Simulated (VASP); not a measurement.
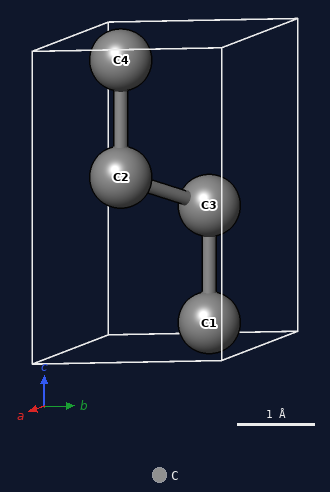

**Figure 1.** The input geometry (ball-and-stick view of the cell of the calculation, seen slightly off an axis; atoms are numbered from 1 in the order of the input). Near neighbours in the crystal (not all of them lie inside the picture): C has 4 C at 1.53 to 1.56 Å.

# Run report: C, geometry relaxation (part 1 of 2)

C (P6₃/mmc, 4 atoms in the cell), computed with Kohn-Sham DFT of a periodic cell, PBEsol, VASP PAW PBE potentials, recommended, no spin polarisation (VASP 6.6.1).

The structure derives from an entry of the Crystallography Open Database. It belongs to a series of runs on one base structure; here: cell and atoms relaxed tightly for response.

**OSZICAR**
```
N       E                     dE             d eps       ncg     rms          rms(c)
DAV:   1     0.368679096239E+02    0.36868E+02   -0.96092E+03  1824   0.146E+03
DAV:   2    -0.372090842176E+02   -0.74077E+02   -0.67819E+02  2652   0.233E+02
DAV:   3    -0.397557828177E+02   -0.25467E+01   -0.25305E+01  2372   0.407E+01
DAV:   4    -0.397790501026E+02   -0.23267E-01   -0.23243E-01  2260   0.426E+00
DAV:   5    -0.397795034034E+02   -0.45330E-03   -0.45316E-03  2368   0.513E-01    0.794E+00
DAV:   6    -0.387662520428E+02    0.10133E+01   -0.66102E-01  2012   0.648E+00    0.468E+00
DAV:   7    -0.384125552650E+02    0.35370E+00   -0.76264E-01  2072   0.711E+00    0.957E-01
DAV:   8    -0.384130441480E+02   -0.48888E-03   -0.13710E-02  2280   0.103E+00    0.373E-02
DAV:   9    -0.384130918980E+02   -0.47750E-04   -0.13998E-04  2228   0.114E-01    0.250E-02
DAV:  10    -0.384131118486E+02   -0.19951E-04   -0.16347E-05  2260   0.413E-02    0.455E-03
DAV:  11    -0.384131112848E+02    0.56388E-06   -0.84558E-07  2284   0.746E-03    0.626E-04
DAV:  12    -0.384131112999E+02   -0.15160E-07   -0.43087E-08  1676   0.197E-03
   1 F= -.38413111E+02 E0= -.38413111E+02  d E =-.384131E+02
       N       E                     dE             d eps       ncg     rms          rms(c)
DAV:   1    -0.384131316855E+02   -0.20401E-04   -0.34091E-03  2016   0.598E-01    0.456E-02
DAV:   2    -0.384130998617E+02    0.31824E-04   -0.61409E-05  2284   0.701E-02    0.280E-02
DAV:   3    -0.384130852286E+02    0.14633E-04   -0.28028E-05  2076   0.433E-02    0.362E-03
DAV:   4    -0.384130851073E+02    0.12123E-06   -0.37713E-07  2304   0.581E-03    0.273E-03
DAV:   5    -0.384130848662E+02    0.24113E-06   -0.14174E-08  1260   0.148E-03    0.814E-05
DAV:   6    -0.384130848604E+02    0.57696E-08   -0.10036E-09  1172   0.387E-04
   2 F= -.38413085E+02 E0= -.38413085E+02  d E =0.264395E-04
       N       E                     dE             d eps       ncg     rms          rms(c)
DAV:   1    -0.384131548787E+02   -0.70012E-04   -0.11557E-03  2000   0.349E-01    0.266E-02
DAV:   2    -0.384131444523E+02    0.10426E-04   -0.20916E-05  2260   0.409E-02    0.163E-02
DAV:   3    -0.384131401550E+02    0.42973E-05   -0.94818E-06  2060   0.252E-02    0.211E-03
DAV:   4    -0.384131402030E+02   -0.48037E-07   -0.11967E-07  1636   0.338E-03
   3 F= -.38413140E+02 E0= -.38413140E+02  d E =-.289031E-04
       N       E                     dE             d eps       ncg     rms          rms(c)
DAV:   1    -0.384131403153E+02   -0.16035E-06   -0.21459E-07  1360   0.477E-03    0.400E-04
DAV:   2    -0.384131403126E+02    0.27085E-08   -0.12384E-08  1072   0.123E-03
   4 F= -.38413140E+02 E0= -.38413140E+02  d E =-.290127E-04
       N       E                     dE             d eps       ncg     rms          rms(c)
DAV:   1    -0.384131389584E+02    0.13569E-05   -0.22888E-04  1980   0.144E-01    0.308E-03
DAV:   2    -0.384131390912E+02   -0.13284E-06   -0.25601E-06  2244   0.143E-02    0.186E-03
DAV:   3    -0.384131390017E+02    0.89493E-07   -0.13833E-07  1436   0.374E-03
   5 F= -.38413139E+02 E0= -.38413139E+02  d E =0.131087E-05
       N       E                     dE             d eps       ncg     rms          rms(c)
DAV:   1    -0.384131406459E+02   -0.15546E-05   -0.10184E-04  1960   0.961E-02    0.207E-03
DAV:   2    -0.384131407054E+02   -0.59526E-07   -0.11465E-06  2260   0.954E-03    0.124E-03
DAV:   3    -0.384131406915E+02    0.13858E-07   -0.61610E-08  1244   0.250E-03
   6 F= -.38413141E+02 E0= -.38413141E+02  d E =-.378933E-06
```

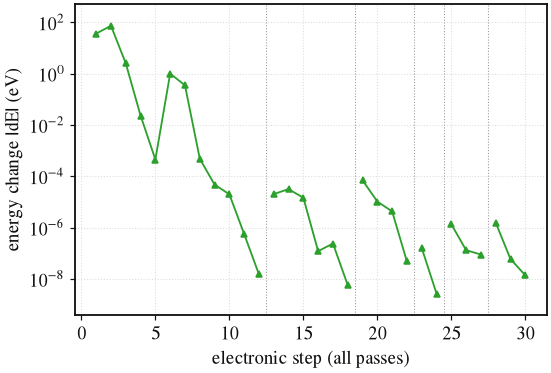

**Figure 2.** Convergence of the self-consistent field: energy change |dE| against the electronic step. Each stretch between dotted lines is the SCF of one geometry step of a relaxation. The 6 ionic steps take 2 to 12 electronic steps each. The density is held fixed in the first few steps, and dE rises again when its update begins.

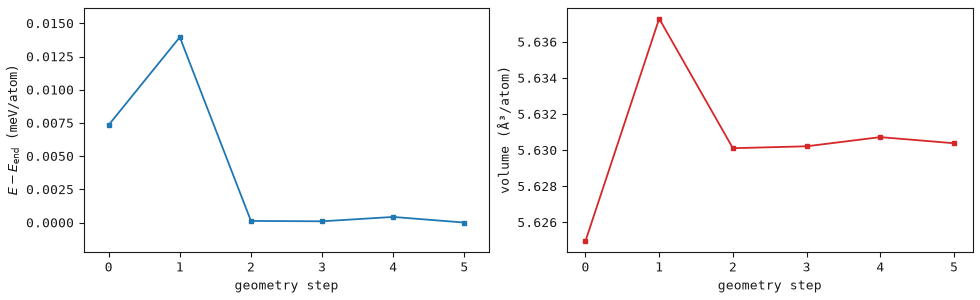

**Figure 3.** Progress of the relaxation, step by step (steps are counted from 0). The energy falls by next to nothing (0.0 meV per atom) in 5 geometry steps. The largest force component goes from 0.0049 to under 0.0001 eV/Å. The atoms keep their places relative to the cell (all moves are under 0.005 Å). The volume changes by +0.1 %, with a = b 2.499 → 2.500 Å (0.0 %), c 4.161 → 4.162 Å (0.0 %). The space group stays P6_3/mmc (No. 194). (Atoms are counted from 1 in the order of the input.)

**Parts of OUTCAR**
```
PREC = Accurate
   ENCUT = 600
   EDIFF = 1E-7
   ISMEAR = 0
   LREAL = False
   LASPH = True
   NELM = 60
   ISIF = 3
   GGA = PS
   IBRION = 2
   NSW = 80
   EDIFFG = -0.001

 ion  position               nearest neighbor table
   1  0.333  0.667  0.063-   4 1.53   4 1.53   4 1.53   3 1.56
   2  0.667  0.333  0.563-   3 1.53   3 1.53   3 1.53   4 1.56
   3  0.333  0.667  0.437-   2 1.53   2 1.53   2 1.53   1 1.56
   4  0.667  0.333  0.937-   1 1.53   1 1.53   1 1.53   2 1.56

  LATTYP: Found a hexagonal cell.
 ALAT       =     2.4988149028
 C/A-ratio  =     1.6651236107

  Lattice vectors:

 A1 = (   2.4988149028,   0.0000000000,   0.0000000000)
 A2 = (  -1.2494074514,   2.1640371852,   0.0000000000)
 A3 = (   0.0000000000,   0.0000000000,   4.1608356934)

Analysis of symmetry for initial positions (statically):
=====================================================================
 Subroutine PRICEL returns:
 Original cell was already a primitive cell.

 Routine SETGRP: Setting up the symmetry group for a
 hexagonal supercell.

 Subroutine GETGRP returns: Found 24 space group operations
 (whereof 12 operations were pure point group operations)
 out of a pool of 24 trial point group operations.

The static configuration has the point symmetry D_3d.
 The point group associated with its full space group is D_6h.

Analysis of symmetry for dynamics (positions and initial velocities):
=====================================================================
 Subroutine PRICEL returns:
 Original cell was already a primitive cell.

 Routine SETGRP: Setting up the symmetry group for a
 hexagonal supercell.

 Subroutine GETGRP returns: Found 24 space group operations
 (whereof 12 operations were pure point group operations)
 out of a pool of 24 trial point group operations.

The dynamic configuration has the point symmetry D_3d.
 The point group associated with its full space group is D_6h.

 Subroutine INISYM returns: Found 24 space group operations
 (whereof 12 operations are pure point group operations),
 and found     1 'primitive' translations

----------------------------------------------------------------------------------------

                                     Primitive cell

  volume of cell :      22.4998

  direct lattice vectors                    reciprocal lattice vectors
     2.498814903  0.000000000  0.000000000     0.400189705  0.231049634  0.000000000
    -1.249407451  2.164037185  0.000000000     0.000000000  0.462099268  0.000000000
     0.000000000  0.000000000  4.160835693     0.000000000  0.000000000  0.240336335

  length of vectors
     2.498814903  2.498814903  4.160835693     0.462099268  0.462099268  0.240336335

  position of ions in fractional coordinates (direct lattice)
     0.333333333  0.666666667  0.062801647
     0.666666667  0.333333333  0.562801647
     0.333333333  0.666666667  0.437198353
     0.666666667  0.333333333  0.937198353

  ion indices of the primitive-cell ions
   primitive index   ion index
                 1           1
                 2           2
                 3           3
                 4           4

----------------------------------------------------------------------------------------

 KPOINTS: regular mesh

Automatic generation of k-mesh.
 Grid dimensions read from file:
 generate k-points for:   12   12    6

 Generating k-lattice:

  Cartesian coordinates                     Fractional coordinates (reciprocal lattice)
     0.033349142  0.019254136  0.000000000     0.083333333 -0.000000000  0.000000000
     0.000000000  0.038508272  0.000000000     0.000000000  0.083333333  0.000000000
     0.000000000  0.000000000  0.040056056     0.000000000  0.000000000  0.166666667

  Length of vectors
     0.038508272  0.038508272  0.040056056

  Shift w.r.t. Gamma in fractional coordinates (k-lattice)
     0.000000000  0.000000000  0.000000000

 Subroutine IBZKPT returns following result:
 ===========================================

 Found     76 irreducible k-points:

 Following reciprocal coordinates:
            Coordinates               Weight
  0.000000  0.000000  0.000000      1.000000
  0.083333  0.000000  0.000000      6.000000
  0.166667  0.000000  0.000000      6.000000
  0.250000  0.000000  0.000000      6.000000
  0.333333  0.000000  0.000000      6.000000
  0.416667  0.000000  0.000000      6.000000
  0.500000  0.000000  0.000000      3.000000
  0.083333  0.083333  0.000000      6.000000
  0.166667  0.083333  0.000000     12.000000
  0.250000  0.083333  0.000000     12.000000
  0.333333  0.083333  0.000000     12.000000
  0.416667  0.083333  0.000000     12.000000
  0.166667  0.166667  0.000000      6.000000
  0.250000  0.166667  0.000000     12.000000
  0.333333  0.166667  0.000000     12.000000
  0.416667  0.166667  0.000000      6.000000
  0.250000  0.250000  0.000000      6.000000
  0.333333  0.250000  0.000000     12.000000
  0.333333  0.333333  0.000000      2.000000
  0.000000  0.000000  0.166667      2.000000
  0.083333  0.000000  0.166667     12.000000
  0.166667  0.000000  0.166667     12.000000
  0.250000  0.000000  0.166667     12.000000
  0.333333  0.000000  0.166667     12.000000
 [... further k-points ...]
   k-points           NKPTS =     76   k-points in BZ     NKDIM =     76   number of bands    NBANDS=     12
   number of dos      NEDOS =    301   number of ions     NIONS =      4
   total plane-waves  NPLWV =  14400
   dimension x,y,z NGX =    20 NGY =   20 NGZ =   36
   dimension x,y,z NGXF=    40 NGYF=   40 NGZF=   72
   ions per type =               4
   NGX,Y,Z   is equivalent  to a cutoff of  13.31, 13.31, 14.38 a.u.
   NGXF,Y,Z  is equivalent  to a cutoff of  26.61, 26.61, 28.77 a.u.
 SYSTEM =  unknown system
   PREC   = accura    normal or accurate (medium, high low for compatibility)
   ISTART =      0    job   : 0-new  1-cont  2-samecut
   ICHARG =      2    charge: 1-file 2-atom 10-const
   ISPIN  =      1    spin polarized calculation?
   LNONCOLLINEAR =      F non collinear calculations
   LSORBIT =      F    spin-orbit coupling
   LASPH  =      T    aspherical Exc in radial PAW
   ENCUT  =  600.0 eV  44.10 Ry    6.64 a.u.   4.99  4.99  8.31*2*pi/ulx,y,z
   NELM   =     60;   NELMIN=  2; NELMDL= -5     # of ELM steps
   EDIFF  = 0.1E-06   stopping-criterion for ELM
   LREAL  =      F    real-space projection
   EDIFFG = -.1E-02   stopping-criterion for IOM
   NSW    =     80    number of steps for IOM
   IBRION =      2    ionic relax: 0-MD 1-quasi-New 2-CG
   NFREE  =      1    steps in history (QN), initial steepest desc. (CG)
   ISIF   =      3    stress and relaxation
   ISYM   =      2    0-nonsym 1-usesym 2-fastsym
   POTIM  = 0.5000    time-step for ionic-motion
   TEBEG  =    0.0;   TEEND  =   0.0 temperature during run
   PSTRESS=    0.0 pullay stress
   NELECT =      16.0000    total number of electrons
   NUPDOWN=      -1.0000    fix difference up-down
   EMIN   =  10.00;   EMAX   =-10.00  energy-range for DOS
   EFERMI =   0.00;   METHOD = LEGACY
   ISMEAR =     0;   SIGMA  =   0.01  broadening in eV -4-tet -1-fermi 0-gaus
   EFERMI_NEDOS =   21; number of points for ismear=-14 and -15
   IALGO  =     38    algorithm
   IMIX   =      4    mixing-type and parameters
     AMIX     =   0.40;   BMIX     =  1.00
     AMIX_MAG =   1.60;   BMIX_MAG =  1.00
  volume/ion in A,a.u.               =       5.62        37.96
  Fermi-wavevector in a.u.,A,eV,Ry     =   1.461241  2.761344 29.051484  2.135224
  Thomas-Fermi vector in A             =   2.577595
   LORBIT       =      0    0 simple, 1 ext, 2 COOP (PROOUT), +10 PAW based schemes
   GGA     = PS    functional components
   LHFCALC =     F    Hartree Fock is set to
   AEXX    =    0.0000 exact exchange contribution
   IVDW    =     0    specifies the selected vdW correction
   LEPSILON=     F    determine dielectric tensor
   LRPA    =     F    only Hartree local field effects (RPA)
 conjugate gradient relaxation of ions
 non-spin polarized calculation
 Gauss-broadening in eV      SIGMA  =   0.01
  energy-cutoff  :      600.00
  volume of cell :       22.50
 maximum number of plane-waves:       768
 NGX is ok and might be reduce to    20
   NGX =  9   NGY =  9   NGZ = 17

--------------------------------------- Ionic step        1  -------------------------------------------

 number of electron      16.0000000 magnetization

 Free energy of the ion-electron system (eV)
  ---------------------------------------------------
  ext. energy  EPLUGINS =         0.00000000
  ---------------------------------------------------
  free energy    TOTEN  =       -38.41311130 eV

  energy without entropy =      -38.41311130  energy(sigma->0) =      -38.41311130

------------------------ aborting loop because EDIFF is reached ----------------------------------------

  FORCE on cell =-STRESS in cart. coord.  units (eV):
  Direction    XX          YY          ZZ          XY          YZ          ZX
  --------------------------------------------------------------------------------------
  -------------------------------------------------------------------------------------
  Total        0.0658437      0.0658437      0.0499374      0.0000000      0.0000000     -0.0000000
  in kB        4.6886235      4.6886235      3.5559622      0.0000000      0.0000000     -0.0000000
  external PRESSURE =       4.3110697 kB  Pullay stress =       0.0000000 kB

 VOLUME and BASIS-vectors are now :
 -----------------------------------------------------------------------------
  energy-cutoff  :      600.00
  volume of cell :       22.50
      direct lattice vectors                 reciprocal lattice vectors
     2.498814903  0.000000000  0.000000000     0.400189705  0.231049634  0.000000000
    -1.249407451  2.164037185  0.000000000     0.000000000  0.462099268  0.000000000
     0.000000000  0.000000000  4.160835693     0.000000000  0.000000000  0.240336335

 POSITION                                       TOTAL-FORCE (eV/Angst)
 -----------------------------------------------------------------------------------
     -0.00000      1.44269      0.26131         0.000000      0.000000      0.004941
      1.24941      0.72135      2.34173        -0.000000      0.000000      0.004941
     -0.00000      1.44269      1.81911         0.000000     -0.000000     -0.004941
      1.24941      0.72135      3.89953        -0.000000      0.000000     -0.004941
 -----------------------------------------------------------------------------------
    total drift:                               -0.000000      0.000000      0.000000

  FREE ENERGIE OF THE ION-ELECTRON SYSTEM (eV)
  ---------------------------------------------------
  free  energy   TOTEN  =       -38.4131112999 eV

  energy  without entropy=      -38.4131112999  energy(sigma->0) =      -38.41311130

--------------------------------------- Ionic step        2  -------------------------------------------

 number of electron      16.0000000 magnetization

------------------------ aborting loop because EDIFF is reached ----------------------------------------

  FORCE on cell =-STRESS in cart. coord.  units (eV):
  Direction    XX          YY          ZZ          XY          YZ          ZX
  --------------------------------------------------------------------------------------
  -------------------------------------------------------------------------------------
  Total       -0.0852160     -0.0852160     -0.0655409      0.0000000      0.0000000     -0.0000000
  in kB       -6.0548244     -6.0548244     -4.6568575      0.0000000      0.0000000     -0.0000000
  external PRESSURE =      -5.5888354 kB  Pullay stress =       0.0000000 kB

 VOLUME and BASIS-vectors are now :
```

Time and hardware: the PBEsol cell relaxation behind this (4 atoms in its input) needed 23 s on one MPI rank of Intel Xeon 6975P-C (Granite Rapids). The command was `mpirun -np 1 vasp_std > vasp.out`. The host was shared with other jobs, which can slow a run.
